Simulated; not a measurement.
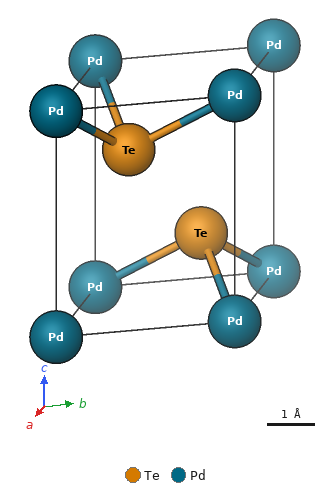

*The structure as given in the input (ball-and-stick view of the cell of the calculation, seen slightly off an axis). An atom can appear more than once, as a periodic image.*

Near neighbours in the periodic cell (some may lie outside the picture): Te has 3 Pd at 2.70 Å; Pd has 6 Te at 2.70 Å.

Run report: PdTe2, single-point calculation

PdTe2 (P-3m1, 3 atoms in the cell), computed with DFT, PBEsol, PAW with the program's default frozen-core files, scalar-relativistic; levels and slopes on a fine mesh, independent-particle optical spectra, no spin polarisation.

The structure derives from an entry of the Crystallography Open Database. It belongs to a series of runs on one base structure; here: PAW files in place of LAPW.

**Log**
```
Engine: dft, aarch64-unknown-linux-gnu
Pseudopotentials: kind: paw
Pseudopotential: Te, paw, valence charge 16, recommended cutoff 420 eV (normal), Te.paw
Pseudopotential: Pd, paw, valence charge 18, recommended cutoff 420 eV (normal), Pd.paw
Functional definition: PBEsol
  exchange = pbesol_x
  correlation = pbesol_c
Crystal: 3 atoms, lattice volume = 71.650 Å³
Basis set: ecut = 420 eV, 1397 PW (Γ), exchange–correlation on 60×60×72 points (8 copies of the dense FFT grid, shifted against one another)
Bands: 30, of which v1, the nominal top of the filled ones, is band 25 counted from 1 (24 counted from 0)
Symmetry: 12 space group operations
Space group: P-3m1 (ITA 164), of the structure as read, at distance tolerance 4.2e-5 Å
k-points: 50 of 384
Non-local potential: Te, projectors of the file, l = 0: 2, l = 1: 2, l = 2: 2, l = 3: 2
Non-local potential: Pd, projectors of the file, l = 0: 2, l = 1: 2, l = 2: 2, l = 3: 1
PAW form: soft (Blöchl's): semilocal exchange-correlation on the pseudo side does not see the compensation charge
PAW frozen core: Te, regenerated for the run's functional, and the local potential with it (the file was generated under x = pbe(κ = 0.804, μ = 0.2195149727645171), c = pbe(β = 0.06672455060314922))
PAW frozen core: Pd, regenerated for the run's functional, and the local potential with it (the file was generated under x = pbe(κ = 0.804, μ = 0.2195149727645171), c = pbe(β = 0.06672455060314922))
PAW one-centre angular grid: Te, 590 points (default); XC on 64 Gauss nodes
PAW one-centre angular grid: Pd, 590 points (default); XC on 64 Gauss nodes
Initial density: superposition of atomic densities (neutral atoms: chi_scale 0, normalization atom), corrected by the library's trained network
Initial wavefunctions: pseudopotential atomic-orbital guess
Functional: x = pbesol(κ = 0.804, μ = 0.12345679012345678), c = pbesol(β = 0.046)
SCF iter   1: F=—  HF=-20710.810409 eV  |F-HF|=—  |Δ(HF+E_count)|=         —  Δρ=7.79e-3  dr2=5.59e-2  ethr=1.77e-3  ⟨swp⟩=6.0  Hψ=6391  notcnv=0
preconditioner: auto → Kerker (q_TF=auto, 2.570 Å⁻¹)  [metal: Δε(μ)=0.009 eV  Ē_g=8.820 eV  σ=0.100 eV  W_gap=0.02  n_scr=22 (ndim 8)  ℏωp=20.6 eV  f_vac=0.009  D(μ)=1.37/eV (n_scr^D=8)]
SCF iter   2: F=—  HF=-20710.802537 eV  |F-HF|=—  |Δ(HF+E_count)|=   7.87e-3  Δρ=2.96e-3  dr2=9.76e-3  ethr=1.12e-4  ⟨swp⟩=1.1  Hψ=1906  notcnv=0
SCF iter   3: F=—  HF=-20710.801348 eV  |F-HF|=—  |Δ(HF+E_count)|=   1.19e-3  Δρ=7.60e-4  dr2=6.25e-4  ethr=1.95e-5  ⟨swp⟩=2.1  Hψ=1715  notcnv=0
SCF iter   4: F=—  HF=-20710.801346 eV  |F-HF|=—  |Δ(HF+E_count)|=   1.58e-6  Δρ=1.74e-4  dr2=4.77e-5  ethr=1.25e-6  ⟨swp⟩=2.1  Hψ=2114  notcnv=0
SCF iter   5: F=—  HF=-20710.801360 eV  |F-HF|=—  |Δ(HF+E_count)|=   1.43e-5  Δρ=6.44e-5  dr2=5.77e-6  ethr=9.54e-8  ⟨swp⟩=2.0  Hψ=1858  notcnv=0
SCF iter   6: F=—  HF=-20710.801355 eV  |F-HF|=—  |Δ(HF+E_count)|=   5.01e-6  Δρ=2.05e-5  dr2=5.30e-7  ethr=1.15e-8  ⟨swp⟩=2.0  Hψ=2087  notcnv=0
SCF iter   7: F=—  HF=-20710.801357 eV  |F-HF|=—  |Δ(HF+E_count)|=   1.40e-6  Δρ=7.63e-6  dr2=6.19e-8  ethr=1.06e-9  ⟨swp⟩=2.8  Hψ=2765  notcnv=0
SCF iter   8: F=—  HF=-20710.801357 eV  |F-HF|=—  |Δ(HF+E_count)|=   7.38e-9  Δρ=2.36e-6  dr2=7.23e-9  ethr=1.24e-10  ⟨swp⟩=2.6  Hψ=2582  notcnv=0
SCF iter   9: F=—  HF=-20710.801357 eV  |F-HF|=—  |Δ(HF+E_count)|=  8.73e-11  Δρ=7.47e-7  dr2=5.08e-10  ethr=1.45e-11  ⟨swp⟩=2.0  Hψ=1979  notcnv=0
SCF iter  10: F=—  HF=-20710.801357 eV  |F-HF|=—  |Δ(HF+E_count)|=  8.73e-11  Δρ=2.01e-7  dr2=2.90e-11  ethr=1.02e-12  ⟨swp⟩=2.8  Hψ=2727  notcnv=0
SCF iter  11: F=-20710.801357 eV  HF=-20710.801357 eV  |F-HF|=0.00e0  |Δ(HF+E_count)|=  3.64e-12  Δρ=7.07e-8  dr2=3.50e-12  ethr=1.00e-12  ⟨swp⟩=6.0  Hψ=6253  notcnv=0
SCF 1 converged in 11 iterations: F = -20710.801357 eV  dr2 = 3.50e-12
  greatest PAW one-centre occupation: 0.999 electrons in one spin orbital (limit 2), on the Pd atom at site 2 (counted from 0), in its partial waves of l = 0
```

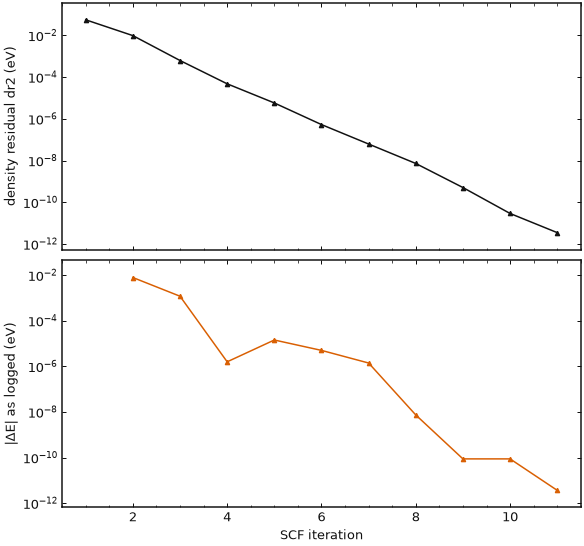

*Convergence of the self-consistent field: density residual dr2 and size of the energy change against the SCF iteration.*

The residual falls at every step.

```
NSCF: frozen V_eff on 162 k-points
Optics k sum: 0 of 162 k-points
Optics k sum: 9 of 162 k-points
Optics k sum: 17 of 162 k-points
Optics k sum: 25 of 162 k-points
Optics k sum: 33 of 162 k-points
Optics k sum: 41 of 162 k-points
Optics k sum: 49 of 162 k-points
Optics k sum: 57 of 162 k-points
Optics k sum: 65 of 162 k-points
Optics k sum: 73 of 162 k-points
Optics k sum: 81 of 162 k-points
Optics k sum: 90 of 162 k-points
Optics k sum: 98 of 162 k-points
Optics k sum: 106 of 162 k-points
Optics k sum: 114 of 162 k-points
Optics k sum: 122 of 162 k-points
Optics k sum: 130 of 162 k-points
Optics k sum: 138 of 162 k-points
Optics k sum: 146 of 162 k-points
Optics k sum: 154 of 162 k-points
Optics k sum: 162 of 162 k-points
Optics k sum: 0 of 162 k-points
Optics k sum: 9 of 162 k-points
Optics k sum: 17 of 162 k-points
Optics k sum: 25 of 162 k-points
Optics k sum: 33 of 162 k-points
Optics k sum: 41 of 162 k-points
Optics k sum: 49 of 162 k-points
Optics k sum: 57 of 162 k-points
Optics k sum: 65 of 162 k-points
Optics k sum: 73 of 162 k-points
Optics k sum: 81 of 162 k-points
Optics k sum: 90 of 162 k-points
Optics k sum: 98 of 162 k-points
Optics k sum: 106 of 162 k-points
Optics k sum: 114 of 162 k-points
Optics k sum: 122 of 162 k-points
Optics k sum: 130 of 162 k-points
Optics k sum: 138 of 162 k-points
Optics k sum: 146 of 162 k-points
Optics k sum: 154 of 162 k-points
Optics k sum: 162 of 162 k-points
Optics k sum: 0 of 162 k-points
Optics k sum: 9 of 162 k-points
Optics k sum: 17 of 162 k-points
Optics k sum: 25 of 162 k-points
Optics k sum: 33 of 162 k-points
Optics k sum: 41 of 162 k-points
Optics k sum: 49 of 162 k-points
Optics k sum: 57 of 162 k-points
Optics k sum: 65 of 162 k-points
Optics k sum: 73 of 162 k-points
Optics k sum: 81 of 162 k-points
Optics k sum: 90 of 162 k-points
Optics k sum: 98 of 162 k-points
Optics k sum: 106 of 162 k-points
Optics k sum: 114 of 162 k-points
Optics k sum: 122 of 162 k-points
Optics k sum: 130 of 162 k-points
Optics k sum: 138 of 162 k-points
Optics k sum: 146 of 162 k-points
Optics k sum: 154 of 162 k-points
Optics k sum: 162 of 162 k-points
NSCF: frozen V_eff on 162 k-points
output.optics: what the bands over the 79 summed would add to eps1, eps2 and the energy-loss function is held between a lower and an upper bound (6 Lanczos steps). eps1, eps2 and their loss function (loss_summed_bands) are given on every row as the summed bands alone make them. Along an axis, on a row where the two bounds hold the loss function to about 1 % of the greater of itself and 0.5 % of |1/eps|, its cell (loss_completed) is given, with the completed eps1 and eps2 that it is formed of (a cell that is left empty reads nan in the table and null in the record). The two bounds hold it so along every axis on all 125 rows up to 25.000 eV. The run works to bound the rows up to 25.000 eV and no higher ones: a peak of the loss function over that energy may be left empty with no warning. To have the run work for it, set output.optics.bands.spectra_wanted_up_to to a higher energy. perfect_screening_sum, loss_f_sum_n_eff and, beside carriers, perfect_screening_limit are those of loss_summed_bands: over the bounded function the two sums would run over rows that are not all bounded, and lack what the bands left out lay past the top of the energy grid. Bounded is said of the bands left out alone, which are those that the basis at basis.ecutwfc holds: it says nothing of that cutoff, of the k-point mesh, of what the sum inside its cells errs by (eps2_relative_error), of the factors of all_electron_strengths, nor of how far the SCF is converged. The bands left out are taken at the k-points, and what their mean over the points' cells stands off that by is in neither bound: the run's estimate of it, which the test of a row counts in, is 0.04 % of |eps| at the most among the values given; where the mean stood off by over 0.5 % the points' spread read 0.1 to 3 times that
SCF converged after 11 iterations
Free energy (F): -20710.801357 eV
Harris-Foulkes:  -20710.801357 eV  (|F-HF|=0.00e0)
Internal energy: -20710.754840 eV  (E = F + TS)
E sigma→0 (E₀):  -20710.778099 eV
Entropy (-TS):   -0.046517 eV (-15.506 meV/atom)
Fermi energy:    13.059897 eV
--- Per-component energies (eV) ---
  E_band       = -674.761024
  E_kinetic    = 877.252394
  E_local      = -4655.441267  (includes V_loc(G=0)·N_el)
  E_nonlocal   = -396.972955
  E_hartree    = 2506.248900
  E_xc         = -415.923326
  E_vxc        = -421.539077  (∫ρ·V_xc dr)
  E_paw        = -12854.559538  (= ΣΔE_a)
  E_vpaw       = -1090.557645  (= ΣTr[D̂ρ^β])
  E_aug_tail   = -0.000173  (compensation charges beyond the density's cutoff)
  E_ewald      = -5772.411030
  E_core_change = 1.052154  (= ΣΔE_core)
  E_smearing   = -0.046517  (= −TS)
  E_closure    = -0.000000  (closes the sum)
  Σ components = -20710.801357   (vs F -20710.801357, Δ=0.00e0)
--- Forces (eV/Å), atoms counted from 1 ---
  atom   1  Te     0.00000000    -0.00000000     0.00010263
  atom   2  Te    -0.00000000     0.00000000    -0.00010263
  atom   3  Pd     0.00000000    -0.00000000     0.00000000
  max |Σ_I F_I| component: 1.58e-30 eV/Å
--- Stress (GPa, compression-positive) ---
        0.001992      -0.000000      -0.000000
        0.000000       0.001992      -0.000000
       -0.000000      -0.000000      -0.000853
  P = ⅓ Tr σ = 0.0010 GPa (0.010 kbar)
--- Band table (eV; the first three rows and the last of 50) ---
  k-point 0: bands = ["-71.9931", "-37.7758", "-37.7758", "-37.6997", "-24.1826", "-24.1826", "-24.1772", "-24.1692", "-24.1527", "-24.1527", "-24.1411", "-24.1411", "-24.1402", "-24.1402", "-0.5723", "2.9410", "6.9039", "7.9867", "7.9867", "9.6728", "9.6728", "10.7407", "13.0061", "13.0061", "13.6836", "13.6836", "15.0203", "16.0194", "18.2190", "19.4999"]
  k-point 1: bands = ["-71.9931", "-37.7758", "-37.7758", "-37.6997", "-24.1813", "-24.1813", "-24.1770", "-24.1693", "-24.1554", "-24.1554", "-24.1406", "-24.1406", "-24.1393", "-24.1393", "-0.4283", "2.4725", "7.4676", "8.0168", "8.0168", "9.6626", "9.6626", "10.7759", "12.6521", "12.6521", "14.1185", "14.1185", "14.3633", "16.2495", "18.6571", "19.2431"]
  k-point 2: bands = ["-71.9931", "-37.7758", "-37.7758", "-37.6997", "-24.1779", "-24.1779", "-24.1766", "-24.1696", "-24.1607", "-24.1607", "-24.1406", "-24.1406", "-24.1374", "-24.1374", "-0.0031", "1.5597", "8.0791", "8.0791", "8.5488", "9.6452", "9.6452", "10.9179", "12.2455", "12.2455", "13.0788", "14.7305", "14.7305", "17.0224", "18.7749", "18.7749"]
  k-point 49: bands = ["-71.9931", "-37.7781", "-37.7774", "-37.6995", "-24.1785", "-24.1768", "-24.1756", "-24.1620", "-24.1609", "-24.1600", "-24.1408", "-24.1395", "-24.1392", "-24.1374", "1.6104", "1.7867", "7.1818", "7.3738", "8.8064", "8.8316", "9.5096", "9.6741", "9.9034", "10.5326", "10.5823", "15.4939", "15.6576", "19.4919", "19.7288", "20.6495"]
--- Fermi surface from the table of eigenstates, both spin states counted (twice the sheets' area in a run without spin) ---
  How far the three rows differ hints at the mesh's error and does not bound it.
  reading                E - E_F (eV)   area (Å⁻²)  resistivity times mean free path along x, y, z (Ω·m²), under one mean free path over the surface
  by tetrahedra                0.0558       22.013  1.3907e-15  1.3907e-15  1.3850e-15
  by the states' slopes        0.0200       24.183  1.3088e-15  1.3088e-15  1.1835e-15
  on every second point        0.0807       14.728  2.2371e-15  2.2371e-15  1.8139e-15
```

This output came from the following input.

**The input**
```yaml
crystal:
  lattice:
    - [4.04258616676, 0.0, 0.0]
    - [-2.02129308338, 3.5009823174, 0.0]
    - [0.0, 0.0, 5.0624924953]
  atoms:
    - { symbol: Te, position: [0.333333333333, 0.666666666667, 0.267112390286] }
    - { symbol: Te, position: [0.666666666667, 0.333333333333, 0.732887609714] }
    - { symbol: Pd, position: [0.0, 0.0, 0.0] }
kpoints:
  mp_grid: { grid: [8, 8, 6] }
scf:
  occupations: { method: fermi_dirac, width: 0.1 }
hamiltonian:
  xc: pbesol
  pseudopotentials: { kind: paw }
output:
  forces: true
  stress: true
  eigenvalues: true
  eigenstates:
    nscf_kmesh: { grid: [12, 12, 10] }
    de_dk: true
    e_range: [-14, 14]
  optics:
    e_range: [0, 25]
    de: 0.2
    sigma: 0.1
    bands: { spectra_wanted_up_to: 25 }
    nscf_kmesh: { grid: [12, 12, 10] }
    drude_damping: 0.03
checkpoint:
  write: ck
  write_wavefunctions: false
```

Launched with:
```bash
dft run input.yaml --threads 2 --pin off --max-ram 6144MiB --backend cpu --events-out ev --progress --plain --runs-dir out
```

**Results in brief**

| quantity | value |
| --- | --- |
| outcome | converged |
| space group (tolerance 0.01 Å) | P-3m1 (164) |
| electrons treated | 50 |
| free energy | −20710.8014 eV |
| Fermi energy | 13.060 eV |
| pressure | 0.00 GPa |
| largest force (length of the vector) | under 0.001 eV/Å |
| hardware | 2 threads of Arm Neoverse V1, 24 GiB of memory available, shared host |
| wall time | 11 min (CPU time 17 min) |
| peak memory | 2.1 GiB |

**Remarks**

Warnings of the run: the optical spectrum is taken on partly filled bands.
